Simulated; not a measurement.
# CH₆BBrSi: a spread of methods and bases, part 2 of 2

Gaussian basis; the settings change from run to run. The steps go on from the part before.

## 7. B97M-V/def2-mTZVPP

This run has finite nuclei, the search for lower states set to off.

File in.yaml:

```yaml
crystal:
  periodic: [false, false, false]
  atoms:
    - {symbol: C, position_ang: [-0.564058, 1.391577, -0.524653]}
    - {symbol: B, position_ang: [-0.391092, -0.148215, -0.468435]}
    - {symbol: Si, position_ang: [0.831375, -1.145976, 0.795363]}
    - {symbol: Br, position_ang: [-1.417040, -1.254043, -1.660668]}
    - {symbol: H, position_ang: [0.393658, 1.909905, -0.413968]}
    - {symbol: H, position_ang: [-1.146147, 1.678431, 0.363961]}
    - {symbol: H, position_ang: [-1.090129, 1.765640, -1.403798]}
    - {symbol: H, position_ang: [0.089696, -2.225512, 1.501374]}
    - {symbol: H, position_ang: [1.451130, -0.249345, 1.811286]}
    - {symbol: H, position_ang: [1.925808, -1.773763, 0.002437]}
basis:
  gaussian: {orbitals: def2-mTZVPP, nuclear_model: gaussian}
hamiltonian: {xc: {name: B97M-V}}
scf: {lower_state_search: off}
output: {forces: true}
```

Command:

```console
> dft run in.yaml --threads 4 --pin off --events-out ev --progress --plain --max-ram 10444MiB
```

The log of the run, cut to the lines that bear on the results:

```text
Functional definition: B97M-V
  name "B97M-V"
  cite "Mardirossian & Head-Gordon, J. Chem. Phys. 142, 074111 (2015) doi:10.1063/1.4907719"
  cite "Becke, J. Chem. Phys. 107, 8554 (1997) doi:10.1063/1.475007"
  cite "Vydrov & Van Voorhis, J. Chem. Phys. 133, 244103 (2010) doi:10.1063/1.3521275"
  # Of w^i u^j: cxij and so on, Table III.
[...]
  gx(w, u) = cx00 + cx01*u + cx02*u^2 + (cx10 + cx11*u)*w
  gss(w, u) = css00 + css02*u^2 + css10*w + (css32*w^3 + css42*w^4)*u^2
  gos(w, u) = cos00 + cos01*u + cos03*u^3 + cos10*w + cos32*w^3*u^2
[...]
      + integral(e_c_pw_mod_opposite_spin*gos(b97_w_opposite, b97_u_opposite)) + vv10(b, c)
[...]
1316 factors; their error is unknown
[...]
mean field -79721.82934681 eV, -2929.7231910987 hartree, gradient 5.1e-6 eV, S^2 0.000000; 0 other end points of the search recorded, 0 dependent functions left out
[...]
Atom 1 at    -0.391092    -0.148215    -0.468435 Å, force     0.034155     0.124287     0.020290 eV/Å
Atom 2 at     0.831375    -1.145976     0.795363 Å, force    -0.039052     0.062671    -0.006999 eV/Å
Atom 3 at    -1.417040    -1.254043    -1.660668 Å, force    -0.042222    -0.048917    -0.046228 eV/Å
Atom 4 at     0.393658     1.909905    -0.413968 Å, force    -0.150320    -0.042244    -0.014337 eV/Å
Atom 5 at    -1.146147     1.678431     0.363961 Å, force     0.085102    -0.002009    -0.130996 eV/Å
Atom 6 at    -1.090129     1.765640    -1.403798 Å, force     0.074778    -0.035019     0.126781 eV/Å
Atom 7 at     0.089696    -2.225512     1.501374 Å, force     0.049927     0.030614    -0.023069 eV/Å
Atom 8 at     1.451130    -0.249345     1.811286 Å, force    -0.007101    -0.054341    -0.029406 eV/Å
Atom 9 at     1.925808    -1.773763     0.002437 Å, force    -0.030268     0.007723     0.042385 eV/Å
Dipole moment:    -0.006953     0.299985     0.046680 e Å
Checks for a lower state left out: stability, starts, cluster_reference, orbital_swaps, neighbouring_geometries, increment
```

Wall time 1.2 s (4 threads of AMD EPYC 9R45, shared host).

Largest force 0.157 eV/Å, dipole 1.46 D.

## 8. PBE0-DH/def2-TZVPD

Options: atoms shaken by 0.15 Å, relativity set to none.

File in.yaml:

```yaml
crystal:
  periodic: [false, false, false]
  atoms:
    - {symbol: C, position_ang: [-0.776419, 1.185171, -0.585738]}
    - {symbol: B, position_ang: [-0.131361, 0.156637, -0.564420]}
    - {symbol: Si, position_ang: [0.715752, -0.951609, 0.841411]}
    - {symbol: Br, position_ang: [-1.463490, -1.062179, -1.658636]}
    - {symbol: H, position_ang: [0.740866, 1.656111, -0.520523]}
    - {symbol: H, position_ang: [-1.162667, 1.742269, 0.414005]}
    - {symbol: H, position_ang: [-0.908324, 1.431431, -1.575537]}
    - {symbol: H, position_ang: [0.076370, -2.285682, 1.368231]}
    - {symbol: H, position_ang: [1.278381, -0.147182, 1.680583]}
    - {symbol: H, position_ang: [1.973429, -1.810956, -0.235949]}
basis:
  gaussian: {orbitals: def2-TZVPD}
hamiltonian: {xc: {name: PBE0-DH}, pseudopotentials: {relativity: none}}
output: {forces: true}
```

Launched as before.

The log of the run, cut to the lines that bear on the results:

```text
Functional definition: PBE0-DH
  name "PBE0-DH"
  cite "Brémond & Adamo, J. Chem. Phys. 135, 024106 (2011) doi:10.1063/1.3604569"
  cite "Perdew, Burke & Ernzerhof, Phys. Rev. Lett. 77, 3865 (1996) doi:10.1103/PhysRevLett.77.3865"
[...]
1543 factors; integrals over basis functions are off by at most 1.0e-3 eV
[...]
mean field -79710.03270840 eV, -2929.2896726330 hartree, gradient 7.0e-6 eV, S^2 0.000000; 0 other end points of the search recorded, 0 dependent functions left out
16 core orbitals not correlated: weight in the atoms' cores, before any rotation towards them, 1.000 or more for the frozen orbitals, at most 0.000 for the correlated occupied ones
reference -79710.03274078 eV, -2929.2896738230 hartree; 17, 17 occupied and 195, 195 virtual orbitals, 1543 factors
second order -23.16813315 eV of doubles, -0.00000000 eV of singles
[...]
Total energy: -79712.92875742 eV, -2929.3961004716 hartree
Atom 0 at    -0.776419     1.185171    -0.585738 Å, force    -5.319501    18.048061     4.127401 eV/Å
Atom 1 at    -0.131361     0.156637    -0.564420 Å, force     7.329095   -17.283283     1.505575 eV/Å
Atom 2 at     0.715752    -0.951609     0.841411 Å, force     0.027276    -6.065988    -5.546627 eV/Å
Atom 3 at    -1.463490    -1.062179    -1.658636 Å, force     0.791467    -0.636930    -0.557651 eV/Å
Atom 4 at     0.740866     1.656111    -0.520523 Å, force    -2.786599    -1.072867    -0.230197 eV/Å
Atom 5 at    -1.162667     1.742269     0.414005 Å, force     0.782705    -0.853870    -3.029704 eV/Å
Atom 6 at    -0.908324     1.431431    -1.575537 Å, force    -1.794496     1.792771    -1.807025 eV/Å
Atom 7 at     0.076370    -2.285682     1.368231 Å, force     0.212956     1.563898    -0.223044 eV/Å
Atom 8 at     1.278381    -0.147182     1.680583 Å, force     2.451490     2.957525     3.866300 eV/Å
Atom 9 at     1.973429    -1.810956    -0.235949 Å, force    -1.694392     1.550684     1.894972 eV/Å
Dipole moment:     0.042830     0.782488     0.356254 e Å
```

Wall time 5.5 s (4 threads of AMD EPYC 9R45, shared host); peak memory 0.84 GiB.

Largest force 19.263 eV/Å, dipole 4.13 D.

## 9. LC-wPBE/6-31G*

Set apart from the defaults: unrestricted orbitals.

File in.yaml:

```yaml
crystal:
  periodic: [false, false, false]
  atoms:
    - {symbol: C, position_ang: [-0.564058, 1.391577, -0.524653]}
    - {symbol: B, position_ang: [-0.391092, -0.148215, -0.468435]}
    - {symbol: Si, position_ang: [0.831375, -1.145976, 0.795363]}
    - {symbol: Br, position_ang: [-1.417040, -1.254043, -1.660668]}
    - {symbol: H, position_ang: [0.393658, 1.909905, -0.413968]}
    - {symbol: H, position_ang: [-1.146147, 1.678431, 0.363961]}
    - {symbol: H, position_ang: [-1.090129, 1.765640, -1.403798]}
    - {symbol: H, position_ang: [0.089696, -2.225512, 1.501374]}
    - {symbol: H, position_ang: [1.451130, -0.249345, 1.811286]}
    - {symbol: H, position_ang: [1.925808, -1.773763, 0.002437]}
basis:
  gaussian: {orbitals: "6-31G*"}
magnetization: {spin_polarized: true, initial_magnetization: 0}
hamiltonian: {xc: {name: LC-wPBE}}
output: {forces: true}
```

The command is unchanged.

The log of the run, cut to the lines that bear on the results:

```text
Functional definition: LC-wPBE
  name "LC-wPBE"
  cite "Vydrov & Scuseria, J. Chem. Phys. 125, 234109 (2006) doi:10.1063/1.2409292"
  cite "Heyd & Scuseria, J. Chem. Phys. 120, 7274 (2004) doi:10.1063/1.1668634"
  cite "Ernzerhof & Perdew, J. Chem. Phys. 109, 3313 (1998) doi:10.1063/1.476928"
  cite "Perdew, Burke & Ernzerhof, Phys. Rev. Lett. 77, 3865 (1996) doi:10.1103/PhysRevLett.77.3865"
  parent pbe
[...]
1136 factors; their error is unknown
354 factors; integrals over basis functions are off by at most 1.6e-5 eV
[...]
mean field -79713.75694810 eV, -2929.4265359176 hartree, gradient 6.6e-5 eV, S^2 0.000000; 0 other end points of the search recorded, 0 dependent functions left out
[...]
reference -79713.75694811 eV, -2929.4265359178 hartree; 33, 33 occupied and 63, 63 virtual orbitals, 1136 factors
Total energy: -79713.75694811 eV, -2929.4265359178 hartree
Atom 0 at    -0.564058     1.391577    -0.524653 Å, force    -0.020976     0.160434     0.085913 eV/Å
Atom 1 at    -0.391092    -0.148215    -0.468435 Å, force    -0.048870    -0.225174    -0.080892 eV/Å
Atom 2 at     0.831375    -1.145976     0.795363 Å, force     0.053534    -0.035698     0.033836 eV/Å
Atom 3 at    -1.417040    -1.254043    -1.660668 Å, force     0.038030     0.059837     0.050339 eV/Å
Atom 4 at     0.393658     1.909905    -0.413968 Å, force     0.019647     0.004939    -0.023605 eV/Å
Atom 5 at    -1.146147     1.678431     0.363961 Å, force    -0.005564    -0.015403    -0.020321 eV/Å
Atom 6 at    -1.090129     1.765640    -1.403798 Å, force    -0.008539     0.018353    -0.035819 eV/Å
Atom 7 at     0.089696    -2.225512     1.501374 Å, force     0.022913     0.033704    -0.016992 eV/Å
Atom 8 at     1.451130    -0.249345     1.811286 Å, force    -0.017372    -0.020758    -0.025223 eV/Å
Atom 9 at     1.925808    -1.773763     0.002437 Å, force    -0.032804     0.019766     0.032762 eV/Å
Dipole moment:     0.044089     0.319263     0.106683 e Å
```

Run time: 0.8 s. Hardware: 4 threads of AMD EPYC 9R45, shared host.

Largest force 0.244 eV/Å, dipole 1.63 D, ⟨S²⟩ 0.000.

## 10. BLYP/aug-cc-pVTZ

This run has D3(BJ) with three-body dispersion.

Changes to in.yaml since step 9:

```diff
@@ -14,5 +14,4 @@
 basis:
-  gaussian: {orbitals: "6-31G*"}
-magnetization: {spin_polarized: true, initial_magnetization: 0}
-hamiltonian: {xc: {name: LC-wPBE}}
+  gaussian: {orbitals: aug-cc-pVTZ}
+hamiltonian: {xc: {name: BLYP}, dispersion: d3bjatm}
 output: {forces: true}
```

Same command.

The log of the run, cut to the lines that bear on the results:

```text
Functional definition: BLYP
  name "BLYP"
  cite "Becke, Phys. Rev. A 38, 3098 (1988) doi:10.1103/PhysRevA.38.3098"
  cite "Lee, Yang & Parr, Phys. Rev. B 37, 785 (1988) doi:10.1103/PhysRevB.37.785"
[...]
1589 factors; their error is unknown
[...]
mean field -79737.28073197 eV, -2930.2910190297 hartree, gradient 4.7e-5 eV, S^2 0.000000; 0 other end points of the search recorded, 0 dependent functions left out
[...]
reference -79737.28119769 eV, -2930.2910361445 hartree; 33, 33 occupied and 306, 306 virtual orbitals, 1589 factors
Total energy: -79737.78022621 eV, -2930.3093751044 hartree
Atom 0 at    -0.564058     1.391577    -0.524653 Å, force     0.008085     0.003217    -0.004902 eV/Å
Atom 1 at    -0.391092    -0.148215    -0.468435 Å, force     0.192112     0.070065     0.198716 eV/Å
Atom 2 at     0.831375    -1.145976     0.795363 Å, force    -0.006880     0.045925     0.013520 eV/Å
Atom 3 at    -1.417040    -1.254043    -1.660668 Å, force    -0.265916    -0.274822    -0.310220 eV/Å
Atom 4 at     0.393658     1.909905    -0.413968 Å, force     0.123218     0.091902     0.013034 eV/Å
Atom 5 at    -1.146147     1.678431     0.363961 Å, force    -0.077748     0.071157     0.118986 eV/Å
Atom 6 at    -1.090129     1.765640    -1.403798 Å, force    -0.066083     0.072740    -0.109320 eV/Å
Atom 7 at     0.089696    -2.225512     1.501374 Å, force    -0.028250    -0.074606     0.044866 eV/Å
Atom 8 at     1.451130    -0.249345     1.811286 Å, force     0.049355     0.044948     0.070243 eV/Å
Atom 9 at     1.925808    -1.773763     0.002437 Å, force     0.072106    -0.050526    -0.034923 eV/Å
Dipole moment:     0.005535     0.272825     0.053221 e Å
```

Run time: 1.9 s. Hardware: 4 threads of AMD EPYC 9R45, shared host; peak memory 0.64 GiB.

Largest force 0.492 eV/Å, dipole 1.34 D.

## 11. All runs side by side

```tsv
level	charge	multiplicity	geometry	functions	energy (eV)	time
BLYP/6-31G*	0	1	relaxed	96	-79726.220	0.4 s
BHLYP/pcseg-2	0	1	relaxed	221	-79736.834	1.4 s
B97M-V/x2c-TZVPPall	-1	2	shaken	236	-80610.130	25 s
B3LYP/def2-SVP	1	2	relaxed	108	-79715.386	0.9 s
wB97X/pcseg-2	0	1	relaxed	221	-80429.572	2.4 s
B97M-V/def2-mTZVPP	0	1	relaxed	131	-79721.829	1.2 s
PBE0-DH/def2-TZVPD	0	1	shaken	228	-79712.929	5.5 s
LC-wPBE/6-31G*	0	1	relaxed	96	-79713.757	0.8 s
BLYP/aug-cc-pVTZ	0	1	relaxed	339	-79737.780	1.9 s
```

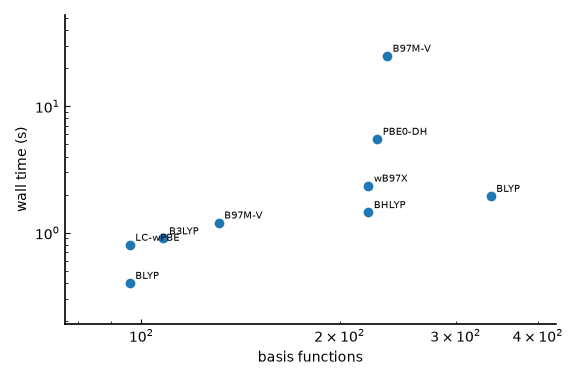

Wall time against the number of basis functions (shared host).

## 12. Summary of results

What follows sums up all 2 parts.

```
                                         quantity                      value
                                             runs                          9
                                         quickest         BLYP/6-31G*, 0.4 s
                                          slowest  B97M-V/x2c-TZVPPall, 25 s
spread of total energies, same state and geometry                   715.8 eV
                  dipole, same state and geometry             1.34 to 1.63 D
```

In words: B97M-V/x2c-TZVPPall took 63 times as long as BLYP/6-31G*. The jobs differ in tasks and options as well as level. The totals spread over 716 eV; they can't be compared across methods or bases. Some of these runs are scalar-relativistic and others not, which shifts the totals of all-electron atoms past neon by several eV an atom and more; core potentials, where a basis has them, take the core out of the total altogether. At the PBE0-D4/def2-TZVP geometry and in the same state, the sound runs without point charges leave forces up to 0.74 eV/Å (BLYP/6-31G*), against 19.3 eV/Å where the atoms were moved. At that geometry and state the dipole changes by 22 % between the lowest and highest value.
